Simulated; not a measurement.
# Magnetic order in a calculation of MnIn₂Se₄

MnIn₂Se₄ (space group R3m, No. 160). Collinear spins, PBE. Red arrows stand for moments up, blue ones for moments down; the arrows' direction in space is only a way to draw them. Other atoms are drawn small. Thin lines mark a cell that repeats in the calculation.

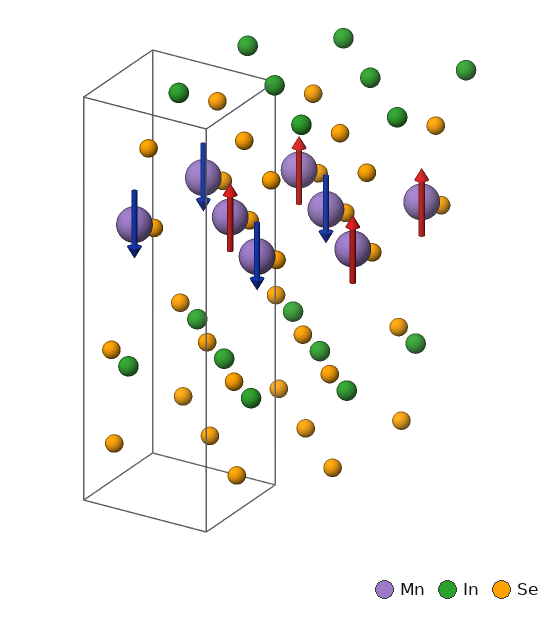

The Mn atoms carry 3.97 μB each, as the program attributes them to the atoms. Counted once each, as many moments point up as down, so the order is antiferromagnetic; the picture shows some atoms more than once. Seen from any one Mn atom, of the 6 Mn at 4.21 Å, 2 are parallel and 4 antiparallel. Whether this order is the lowest in energy takes runs of other orders to tell.

The run (SCF, PBE, spin-polarised, MnIn2Se4, 14 atoms, k-mesh 8×8×4, cutoff 420 eV) took 2.1 min on 4 threads of Intel Xeon 6975P-C (Granite Rapids), shared host.
